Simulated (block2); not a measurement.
# DMRG/ANO-RCC-MB run of CH4O (methanol)

Aim: the vertical ionisation energy of CH4O (methanol) at DMRG/ANO-RCC-MB, from 2 runs. The job is set up through a Python script.

The calculation is run with block2 0.5.4.

3 further runs of the same task are left out: 3 set aside as unsound or not needed. Runs told in other sessions of the task aren't counted.

**What was measured.**

From NIST CCCBDB, for the gas: vertical ionisation energy 10.96 eV.

The results are compared with them further down.

## 1. The structure to begin with

The species is CH4O (6 atoms), meant as a singlet with charge 0. As SMILES, `CO`. The shape is that of a PBE0-D4/def2-TZVP optimisation.

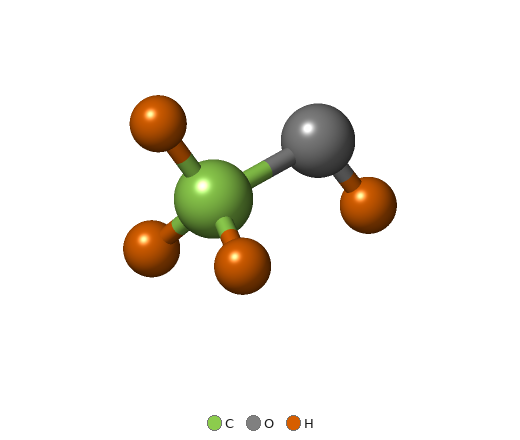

The structure, seen from a chosen angle (carbon green, oxygen grey, hydrogen orange).

## 2. The energy at DMRG/ANO-RCC-MB

Contents of job.py:

```python
import numpy as np
from pyscf import cc, dft, gto, mcscf, mp, scf
from pyblock2._pyscf.ao2mo import integrals as itg
from pyblock2.driver.core import DMRGDriver, SymmetryTypes

mol = gto.M(atom="""
C
O 1 1.409061
H 1 1.090423 2 107.04901
H 1 1.097112 3 108.07198 2 121.29757
H 1 1.097119 3 108.07886 4 117.4041
H 2 0.959088 1 108.52949 3 179.86841
""", basis="ano-rcc-mb", spin=0, verbose=3)
print("nao                           : %d" % (mol.nao))
mf = scf.RHF(mol)
mf.conv_tol = 1e-10
mf.max_cycle = 200
mf.kernel()
if not mf.converged:
    mf = mf.newton().run(mf.mo_coeff, mf.mo_occ)
print("E(SCF)                        : %.10f" % (mf.e_tot))
# single-reference ladder for comparison
ref = mf
pt = mp.MP2(ref, frozen=2).run()
mycc = cc.CCSD(ref, frozen=2)
mycc.max_cycle = 150
mycc.kernel()
print(f"E(MP2)                        : {pt.e_tot:.10f}")
if mycc.converged:
    print(f"CCSD total energy             : {mycc.e_tot:.10f}")
    print(f"E(CCSD(T))                    : {mycc.e_tot + mycc.ccsd_t():.10f}")
    print("T1                            : %.4f" % (mycc.get_t1_diagnostic()))
# a few density functionals on the same geometry and basis
ks = dft.RKS(mol, xc="hse06").set(conv_tol=1e-9, verbose=3).run()
if ks.converged:
    print(f"E(HSE06)                      : {ks.e_tot:.8f}")
ks = dft.RKS(mol, xc="m06l").set(conv_tol=1e-9, verbose=3).run()
if ks.converged:
    print(f"E(M06-L)                      : {ks.e_tot:.8f}")
ks = dft.RKS(mol, xc="r2scan").set(conv_tol=1e-9, verbose=3).run()
if ks.converged:
    print(f"E(r2SCAN)                     : {ks.e_tot:.8f}")
ks = dft.RKS(mol, xc="lda,vwn5").set(conv_tol=1e-9, verbose=3).run()
if ks.converged:
    print("E(SVWN5)                      : %.8f" % (ks.e_tot))
ks = dft.RKS(mol, xc="revpbe").set(conv_tol=1e-9, verbose=3).run()
if ks.converged:
    print(f"E(revPBE)                     : {ks.e_tot:.8f}")
# CCSD natural orbitals
occ_no, mo = mcscf.addons.make_natural_orbitals(cc.CCSD(mf, frozen=2).run())
mf.mo_coeff = mo
ncas, n_elec, spin, ecore, h1e, g2e, orb_sym = itg.get_rhf_integrals(mf, ncore=2, ncas=12, pg_symm=False, g2e_symm=1)
dmrg = DMRGDriver(scratch="./tmp", symm_type=SymmetryTypes.SU2, stack_mem=1500 << 20, n_threads=1)
# orbital ordering
idx = dmrg.orbital_reordering(h1e, g2e, method="gaopt")
print("orbital order:", idx.tolist())
h1e = h1e[np.ix_(idx, idx)]
g2e = g2e[np.ix_(idx, idx, idx, idx)]
orb_sym = np.array(orb_sym)[idx]
dmrg.initialize_system(n_sites=ncas, n_elec=n_elec, spin=spin, orb_sym=orb_sym)
mpo = dmrg.get_qc_mpo(h1e=h1e, g2e=g2e, ecore=ecore, iprint=0)
occs = np.array([1.8] * 7 + [0.2] * 5)[idx]
psi = dmrg.get_random_mps(tag="GS", bond_dim=25, nroots=1, occs=occs)
bond_dims = [25] * 3 + [50] * 4 + [75] * 2 + [100] * 4
noises = [0.001] * 3 + [0.0001] * 4 + [0.0001] * 2 + [1e-05] * 4 + [0]
thrds = [1e-08] * 13
e = dmrg.dmrg(mpo, psi, n_sweeps=19, tol=1e-06, bond_dims=bond_dims, noises=noises, thrds=thrds, iprint=2)
ms, dws, es = dmrg.get_dmrg_results()
print("discarded weight              : %.3e" % (dws[-1]))
print("total energy                  : %.10f" % (e))
dm1 = dmrg.get_1pdm(psi)
print("NOONs                         :", np.round(np.linalg.eigvalsh(dm1)[::-1], 5).tolist())
c_act = mf.mo_coeff[:, 2:14][:, idx]
dm_ao = c_act @ dm1 @ c_act.T + 2 * mf.mo_coeff[:, :2] @ mf.mo_coeff[:, :2].T
print("dipole moment (debye)         :", np.round(scf.hf.dip_moment(mol, dm_ao, verbose=0), 4).tolist())
print("largest bipartite entropy     : %.4f" % (max(dmrg.get_bipartite_entanglement(psi))))
# exact diagonalisation in the same space
ci = mcscf.CASCI(mf, 12, (7, 7))
ci.fix_spin_(ss=0)
ci.fcisolver.conv_tol = 1e-10
ci.fcisolver.max_cycle = 200
ci.kernel()
print(f"FCI energy                    : {ci.e_tot:.10f}")
```

Started as:

```
python job.py
```

The program printed:

```text
nao                           : 14
converged SCF energy = -114.904086308912
[... 79 lines left out ...]
 --> Site =    3-   4 .. Mmps =   25 Ndav =   5 E =   -115.0106276803 Error = 1.06e-04 FLOPS = 2.22e+09 Tdav = 0.01 T = 0.03
[... 58 lines left out ...]
 <-- Site =    8-   9 .. Mmps =   34 Ndav =   2 E =   -115.0145500747 Error = 0.00e+00 FLOPS = 2.12e+09 Tdav = 0.00 T = 0.02
[... 58 lines left out ...]
 --> Site =    1-   2 .. Mmps =   10 Ndav =   1 E =   -115.0149365254 Error = 0.00e+00 FLOPS = 1.27e+09 Tdav = 0.00 T = 0.01
[... 58 lines left out ...]
 <-- Site =   10-  11 .. Mmps =    3 Ndav =   1 E =   -115.0150715667 Error = 0.00e+00 FLOPS = 7.11e+08 Tdav = 0.00 T = 0.00
[... 44 lines left out ...]
 <-- Site =    5-   6 .. Mmps =  100 Ndav =   4 E =   -115.0151039843 Error = 7.78e-06 FLOPS = 4.56e+09 Tdav = 0.19 T = 0.43
 <-- Site =    4-   5 .. Mmps =  100 Ndav =   3 E =   -115.0150922324 Error = 4.47e-06 FLOPS = 4.48e+09 Tdav = 0.10 T = 0.20
 <-- Site =    3-   4 .. Mmps =  100 Ndav =   2 E =   -115.0150759587 Error = 6.45e-08 FLOPS = 3.98e+09 Tdav = 0.02 T = 0.07
 <-- Site =    2-   3 .. Mmps =  100 Ndav =   1 E =   -115.0150756694 Error = 3.47e-19 FLOPS = 2.57e+09 Tdav = 0.00 T = 0.04
 <-- Site =    1-   2 .. Mmps =   73 Ndav =   1 E =   -115.0150756694 Error = 6.27e-20 FLOPS = 1.66e+09 Tdav = 0.00 T = 0.03
 <-- Site =    0-   1 .. Mmps =   42 Ndav =   1 E =   -115.0150756694 Error = 6.55e-21 FLOPS = 6.32e+08 Tdav = 0.00 T = 0.01
[... 8 lines left out ...]
discarded weight              : 7.783e-06
total energy                  : -115.0151039843
NOONs                         : [1.99743, 1.99661, 1.98467, 1.97897, 1.97555, 1.97464, 1.9694, 0.03082, 0.02521, 0.02383, 0.02263, 0.02022]
dipole moment (debye)         : [-1.0343, -0.0038, -1.4987]
largest bipartite entropy     : 0.2139
CASCI E = -115.015160427622  E(CI) = -48.9146563293540  S^2 = 0.0000000
FCI energy                    : -115.0151604276
```

It took 36 s on 1 thread of Arm Neoverse V2, shared host; peak memory 0.37 GiB.

## 3. The doublet cation: a single-point energy at DMRG/ANO-RCC-MB

Contents of job.py:

```python
import numpy as np
from pyscf import cc, dft, gto, mcscf, mp, scf
from pyblock2._pyscf.ao2mo import integrals as itg
from pyblock2.driver.core import DMRGDriver, SymmetryTypes

geom = """
C     -0.088400    -0.207400    -0.275700
O     -0.165000     0.316500     1.030100
H     -0.864700    -0.968400    -0.360900
H      0.878800    -0.683600    -0.479200
H     -0.272700     0.554400    -1.043400
H      0.512100     0.988500     1.129100
"""
mol = gto.M(
    atom=geom,
    basis="ano-rcc-mb",
    charge=1,
    spin=1,
    verbose=4,
)
print("basis functions          = %d" % (mol.nao))
mf = scf.ROHF(mol)
mf.conv_tol = 1e-10
mf.max_cycle = 200
mf.kernel()
if not mf.converged:
    mf = mf.newton().run(mf.mo_coeff, mf.mo_occ)
print(f"reference energy         = {mf.e_tot:.10f}")
# single-reference ladder for comparison
ref = scf.UHF(mol).run(mf.make_rdm1(), conv_tol=1e-10)
pt = mp.MP2(ref, frozen=2).run()
mycc = cc.CCSD(ref, frozen=2)
mycc.max_cycle = 150
mycc.kernel()
print(f"E(MP2)                   = {pt.e_tot:.10f}")
if mycc.converged:
    print("CCSD total energy        = %.10f" % (mycc.e_tot))
    print(f"CCSD(T) total energy     = {mycc.e_tot + mycc.ccsd_t():.10f}")
# a few density functionals on the same geometry and basis
ks = dft.UKS(mol, xc="hse06").set(conv_tol=1e-9, verbose=3).run(mf.make_rdm1())
if ks.converged:
    print(f"E(HSE06)                 = {ks.e_tot:.8f}")
ks = dft.UKS(mol, xc="m06l").set(conv_tol=1e-9, verbose=3).run(mf.make_rdm1())
if ks.converged:
    print("E(M06-L)                 = %.8f" % (ks.e_tot))
ks = dft.UKS(mol, xc="r2scan").set(conv_tol=1e-9, verbose=3).run(mf.make_rdm1())
if ks.converged:
    print("E(r2SCAN)                = %.8f" % (ks.e_tot))
ks = dft.UKS(mol, xc="lda,vwn5").set(conv_tol=1e-9, verbose=3).run(mf.make_rdm1())
if ks.converged:
    print("E(SVWN5)                 = %.8f" % (ks.e_tot))
ks = dft.UKS(mol, xc="revpbe").set(conv_tol=1e-9, verbose=3).run(mf.make_rdm1())
if ks.converged:
    print("E(revPBE)                = %.8f" % (ks.e_tot))
# rotate to MP2 natural orbitals
occ_no, mo = mcscf.addons.make_natural_orbitals(mp.MP2(mf.to_uhf(), frozen=2).run())
mf.mo_coeff = mo
ncas, n_elec, spin, ecore, h1e, g2e, orb_sym = itg.get_rhf_integrals(mf, ncore=2, ncas=12, pg_symm=False, g2e_symm=1)
dmrg = DMRGDriver(scratch="./tmp", symm_type=SymmetryTypes.SU2, stack_mem=1500 << 20, n_threads=1)
# orbital ordering
idx = dmrg.orbital_reordering(h1e, g2e, method="gaopt")
print("orbital order:", idx.tolist())
h1e = h1e[np.ix_(idx, idx)]
g2e = g2e[np.ix_(idx, idx, idx, idx)]
orb_sym = np.array(orb_sym)[idx]
dmrg.initialize_system(n_sites=ncas, n_elec=n_elec, spin=spin, orb_sym=orb_sym)
mpo = dmrg.get_qc_mpo(h1e=h1e, g2e=g2e, ecore=ecore, iprint=0)
occs = np.array([1.7] * 6 + [1.0] * 1 + [0.3] * 5)[idx]
psi = dmrg.get_random_mps(tag="GS", bond_dim=25, nroots=1, occs=occs)
bond_dims = [25] * 3 + [50] * 2 + [75] * 4 + [100] * 3
noises = [0.001] * 3 + [0.0001] * 2 + [0.0001] * 4 + [1e-05] * 3 + [0]
thrds = [1e-07] * 12
e = dmrg.dmrg(mpo, psi, n_sweeps=18, tol=1e-06, bond_dims=bond_dims, noises=noises, thrds=thrds, iprint=1)
ms, dws, es = dmrg.get_dmrg_results()
print("max discarded weight     = %.3e" % (dws[-1]))
print("total energy             = %.10f" % (e))
# FCI check
ci = mcscf.CASCI(mf, 12, (7, 6))
ci.fix_spin_(ss=0.75)
ci.fcisolver.conv_tol = 1e-10
ci.fcisolver.max_cycle = 200
ci.kernel()
print(f"exact diagonalisation    = {ci.e_tot:.10f}")
```

Started as:

```
python job.py
```

The program printed:

```text
[INPUT] verbose = 4
[... 67 lines left out ...]
reference energy         = -114.4929993132
[... 83 lines left out ...]
Init t2, MP2 energy = -0.0778940223548014
[... 16 lines left out ...]
CCSD total energy        = -114.6012109711
[... 11 lines left out ...]
converged SCF energy = -115.026587249894  <S^2> = 0.75194707  2S+1 = 2.0019461
[... 21 lines left out ...]
converged SCF energy = -115.084508533014  <S^2> = 0.75232316  2S+1 = 2.0023218
[... 21 lines left out ...]
converged SCF energy = -115.118278149628  <S^2> = 0.75122562  2S+1 = 2.0012252
[... 57 lines left out ...]
Sweep =   15 | Direction = backward | Bond dimension =  100 | Noise =  0.00e+00 | Dav threshold =  1.00e-07
Time elapsed =     14.525 | E =    -114.6021114154 | DE = -3.52e-06 | DW = 5.45312e-05

Sweep =   16 | Direction =  forward | Bond dimension =  100 | Noise =  0.00e+00 | Dav threshold =  1.00e-07
Time elapsed =     15.867 | E =    -114.6021119846 | DE = -5.69e-07 | DW = 5.46754e-05

max discarded weight     = 5.468e-05
total energy             = -114.6021119846

******** <class 'pyscf.mcscf.casci.CASCI'> ********
CAS (7e+6e, 12o), ncore = 2, nvir = 0
natorb = False
canonicalization = True
sorting_mo_energy = False
max_memory 1800 MB (current use 316 MB)
******** <class 'pyscf.fci.addons.SpinPenaltyFCISolver'> ********
max. cycles = 200
conv_tol = 1e-10
davidson only = True
linear dependence = 1e-12
level shift = 0.001
max iter space = 12
max_memory 1800 MB
nroots = 1
pspace_size = 400
spin = None
Density matrix diagonal elements [1.99711902 1.98504022 1.98055749 1.97468021 1.95559221 1.96651548
 1.02341047 0.03447185 0.02299688 0.02072425 0.02111619 0.01777571]
CASCI converged
CASCI E = -114.602578291123  E(CI) = -48.5014267081207  S^2 = 0.7500000
exact diagonalisation    = -114.6025782911
```

Run time: 51 s. Hardware: 1 thread of Arm Neoverse V2, shared host; peak memory 0.41 GiB.

## 4. Summary of results

Level: DMRG/ANO-RCC-MB, 2 core orbitals frozen.

```
                                                                       quantity          value
                                           run 1, DMRG/ANO-RCC-MB: total energy  -115.01510 Eh
run 1, DMRG/ANO-RCC-MB: dipole moment (of the density that the program reports)         1.82 D
                         run 1, DMRG/ANO-RCC-MB: T1 diagnostic of the CCSD step          0.005
                                                   doublet cation: total energy  -114.60211 Eh
                             vertical ionisation energy (to the doublet cation)      11.238 eV
```

What this shows: The vertical ionisation energy comes to 11.24 eV (1084 kJ/mol). The measured vertical value is 10.96 eV (NIST CCCBDB): this level is 0.28 eV (2.5 %) too high. In a minimal basis such a difference can be off by several eV, whatever the method. The basis (run 1, DMRG/ANO-RCC-MB) was made for a relativistic Hamiltonian, but the run is non-relativistic. The basis (doublet cation) was made for a relativistic Hamiltonian, but the run is non-relativistic.
